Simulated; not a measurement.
# Bands by layer and vacuum level of the (110) face of TiO2 (24-atom slab)

How far below the vacuum do the levels of the (110) face of TiO2 (24-atom slab) lie, and where along the normal do they sit?

What experiments report for this system:
- Work function, sputtered TiO2(110) surface, earlier experiment: 5.3 eV (sputtered (reduced) TiO2(110) surface; Literature value for a sputtered, reduced (defective, carrier-doped) surface, not the ideal stoichiometric one). Quoted in “Electrostatic potential measurement at the Pt/TiO2 interface using electron holography”, 2021, arxiv:2104.14774.
- Band energy, valence band maximum relative to vacuum, (110) face: -7.2 eV (ultraviolet photoelectron spectroscopy; single-crystal substrate, roughness 0.3 nm; UPS onset on a substrate crystal; surface termination and cleanliness not specified in passage). “Effect of Single-Crystal TiO2/Perovskite Band Alignment on the Kinetics of Electron Extraction”, 2024, pmc:10895670.

Main program and level: unnamed code; DFT, PBE, plane-wave PAW, scalar-relativistic; PAW set soft_1.

## (1) Set-up

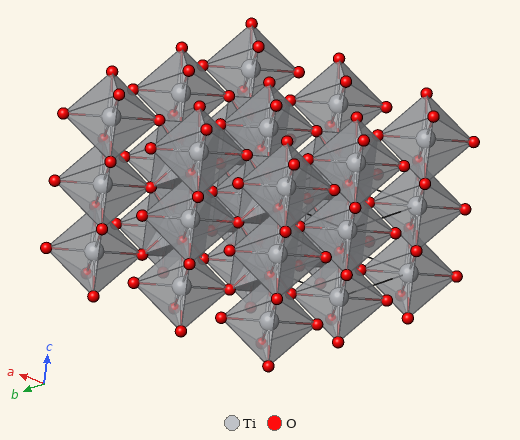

Start, viewed from a free direction; titanium light grey, oxygen red. 2×2×2 cells are drawn. Some periodic images of atoms are drawn too.

## (2) The crystal that the slab is cut from

The crystal itself, as given and without relaxation, is the reference for what the surface changes.

input.yaml reads:

```yaml
crystal:
  lattice:
    - [4.5922, 0.0, 0.0]
    - [0.0, 4.5922, 0.0]
    - [0.0, 0.0, 2.9574]
  atoms:
    - { symbol: Ti, position: [0.5, 0.5, 0.5] }
    - { symbol: Ti, position: [0.0, 0.0, 0.0] }
    - { symbol: O, position: [0.80496, 0.19504, 0.5] }
    - { symbol: O, position: [0.69504, 0.69504, 0.0] }
    - { symbol: O, position: [0.19504, 0.80496, 0.5] }
    - { symbol: O, position: [0.30496, 0.30496, 0.0] }
kpoints:
  mp_grid: { grid: [6, 6, 8] }
scf:
  occupations: { method: fermi_dirac, width: 0.02 }
  n_extra_bands: 4
hamiltonian:
  xc: pbe
  pseudopotentials: { kind: paw, paw: { folder: soft_1 } }
output:
  forces: true
  stress: true
```

The run is started by

```sh
$ dft run input.yaml --threads 4 --pin off --max-ram 14336MiB --backend cpu --events-out ev --progress --plain --runs-dir out
```

Numbers of over 12 decimals in the logs are rounded to 6 here.

Output:

```text
scf.n_extra_bands = 4 over 24 filled bands (N_el = 48.0): the run solves 28 bands
Engine: dft, x86_64-unknown-linux-gnu
Pseudopotentials: kind: paw
Pseudopotential: Ti, paw, valence charge 12, recommended cutoff 420 eV (normal), soft_1/Ti.paw
Pseudopotential: O, paw, valence charge 6, recommended cutoff 420 eV (normal), soft_1/O.paw
Functional definition: PBE
  parameter kappa = 0.804
  parameter beta = 0.066725
  exchange = pbe_x(kappa = kappa, mu = beta*pi^2/3)
  correlation = pbe_c(beta = beta)
Crystal: 6 atoms, lattice volume = 62.367 Å³
Basis set: ecut = 420 eV, 1217 PW (Γ), exchange–correlation on 64×64×40 points (8 copies of the dense FFT grid, shifted against one another)
Bands: 28, of which v1, the nominal top of the filled ones, is band 24 counted from 1 (23 counted from 0)
Symmetry: 16 space group operations
Space group: P42/mnm (ITA 136), of the structure as read, at distance tolerance 4.0e-5 Å
k-points: 50 of 288
Non-local potential: Ti, projectors of the file, l = 0: 3, l = 1: 2, l = 2: 3, l = 3: 1
Non-local potential: O, projectors of the file, l = 0: 2, l = 1: 2, l = 2: 1
PAW form: soft (Blöchl's): semilocal exchange-correlation on the pseudo side does not see the compensation charge
PAW one-centre angular grid: Ti, 590 points (default); XC on 64 Gauss nodes
PAW one-centre angular grid: O, 110 points (default); XC on 64 Gauss nodes
Initial density: superposition of atomic densities (chi_scale 0.1, normalization cell, long waves kept (reshape's long-wave potential 0.00 eV rms))
Initial wavefunctions: pseudopotential atomic-orbital guess
Functional: x = pbe(κ = 0.804, μ = 0.219515), c = pbe(β = 0.066725)
SCF iter   1: F=—  HF=-7277.523557 eV  |F-HF|=—  |Δ(HF+E_count)|=         —  Δρ=6.57e-2  dr2=2.62e0  ethr=3.10e-3  ⟨swp⟩=5.1  Hψ=4949  notcnv=0
preconditioner: auto → Resta (q_TF=auto, 2.612 Å⁻¹)  ε∞=9.0  [insulator: Δε(μ)=2.159 eV  Ē_g=9.409 eV  σ=0.020 eV  W_gap=1.00  n_scr=18 (ndim 8)  ℏωp=26.6 eV  f_vac=0.000  D(μ)=0.00/eV (n_scr^D=0)  ε∞_Penn≈9.0]
SCF iter   2: F=—  HF=-7277.331086 eV  |F-HF|=—  |Δ(HF+E_count)|=   1.92e-1  Δρ=3.83e-2  dr2=7.34e-1  ethr=3.10e-3  ⟨swp⟩=2.0  Hψ=2659  notcnv=0
SCF iter   3: F=—  HF=-7277.296050 eV  |F-HF|=—  |Δ(HF+E_count)|=   3.50e-2  Δρ=2.29e-2  dr2=3.40e-1  ethr=1.53e-3  ⟨swp⟩=2.1  Hψ=2274  notcnv=0
SCF iter   4: F=—  HF=-7277.284505 eV  |F-HF|=—  |Δ(HF+E_count)|=   1.15e-2  Δρ=4.96e-3  dr2=1.45e-2  ethr=7.08e-4  ⟨swp⟩=2.1  Hψ=2420  notcnv=0
SCF iter   5: F=—  HF=-7277.292177 eV  |F-HF|=—  |Δ(HF+E_count)|=   7.67e-3  Δρ=1.75e-3  dr2=2.16e-3  ethr=3.01e-5  ⟨swp⟩=2.1  Hψ=2294  notcnv=0
SCF iter   6: F=—  HF=-7277.293493 eV  |F-HF|=—  |Δ(HF+E_count)|=   1.32e-3  Δρ=3.29e-4  dr2=5.12e-5  ethr=4.51e-6  ⟨swp⟩=2.0  Hψ=2232  notcnv=0
SCF iter   7: F=—  HF=-7277.293590 eV  |F-HF|=—  |Δ(HF+E_count)|=   9.68e-5  Δρ=6.73e-5  dr2=2.76e-6  ethr=1.07e-7  ⟨swp⟩=2.0  Hψ=2204  notcnv=0
SCF iter   8: F=—  HF=-7277.293592 eV  |F-HF|=—  |Δ(HF+E_count)|=   2.44e-6  Δρ=1.69e-5  dr2=1.54e-7  ethr=5.74e-9  ⟨swp⟩=2.3  Hψ=2262  notcnv=0
SCF iter   9: F=-7277.293592 eV  HF=-7277.293592 eV  |F-HF|=2.09e-10  |Δ(HF+E_count)|=   4.86e-8  Δρ=2.71e-6  dr2=3.55e-9  ethr=2.08e-10  ⟨swp⟩=4.0  Hψ=4594  notcnv=0
SCF 1 converged in 9 iterations: F = -7277.293592 eV  dr2 = 3.55e-9
  greatest PAW one-centre occupation: 0.999 electrons in one spin orbital (limit 2), on the Ti atom at site 1 (counted from 0), in its partial waves of l = 0
SCF converged after 9 iterations
Free energy (F): -7277.293592 eV
Harris-Foulkes:  -7277.293592 eV  (|F-HF|=2.09e-10)
Internal energy: -7277.293592 eV  (E = F + TS)
E sigma→0 (E₀):  -7277.293592 eV
Fermi energy:    10.011565 eV
--- Per-component energies (eV) ---
  E_band       = -393.945580
  E_kinetic    = 1232.857667
  E_local      = -3192.443874  (includes V_loc(G=0)·N_el)
  E_nonlocal   = 323.059307
  E_hartree    = 1207.206564
  E_xc         = -520.811914
  E_vxc        = -659.172544  (∫ρ·V_xc dr)
  E_paw        = -2730.069446  (= ΣΔE_a)
  E_vpaw       = -512.660869  (= ΣTr[D̂ρ^β])
  E_aug_tail   = 0.002928  (compensation charges beyond the density's cutoff)
  E_ewald      = -3597.094824
  E_smearing   = -0.000000  (= −TS)
  E_closure    = 0.000000  (closes the sum)
  Σ components = -7277.293592   (vs F -7277.293592, Δ=0.00e0)
--- Forces (eV/Å), atoms counted from 1 ---
  atom   1  Ti     0.00000000     0.00000000     0.00000000
  atom   2  Ti     0.00000000    -0.00000000     0.00000000
  atom   3  O     -0.07108560     0.07108560     0.00000000
  atom   4  O      0.07108560     0.07108560     0.00000000
  atom   5  O      0.07108560    -0.07108560     0.00000000
  atom   6  O     -0.07108560    -0.07108560     0.00000000
  max |Σ_I F_I| component: 5.55e-17 eV/Å
--- Stress (GPa, compression-positive) ---
        5.670073       0.000000       0.000000
        0.000000       5.670073       0.000000
        0.000000       0.000000       4.842023
  P = ⅓ Tr σ = 5.3941 GPa (53.941 kbar)
```

The job ended after 5.6 s (4 threads of Intel Xeon at 2.50GHz (Skylake/Cascade Lake), shared host; peak memory 0.41 GiB).

Numbers from this step:

| Quantity | Value |
| --- | --- |
| free energy | -7277.2936 eV |
| Fermi energy | 10.01 eV |
| gap by band count | 1.902 eV |
| symmetry operations | 16 |
| pressure | 5.394 GPa |

At this lattice the functional leaves a pressure of 5.4 GPa, which widens the bands against the functional's own equilibrium.

The run ends at a pressure of 5.39 GPa, with forces up to 0.10 eV/Å.

(Continued in part 2 of 5.)

[Logs are printed without paths, hosts, clocks, repeated set-up lines and the standing remarks that a program may print on its own settings, such as how far it seeks lower states.]

[Hosts, paths, dates, database ids (printed as entryN), source tags and the programs' standing remarks are cut or masked in the printed files.]

[Maps of the electrostatic potential energy from the program leave out the sawtooth potential of an applied field or a dipole correction, so their vacuum need not be flat; work functions include it.]
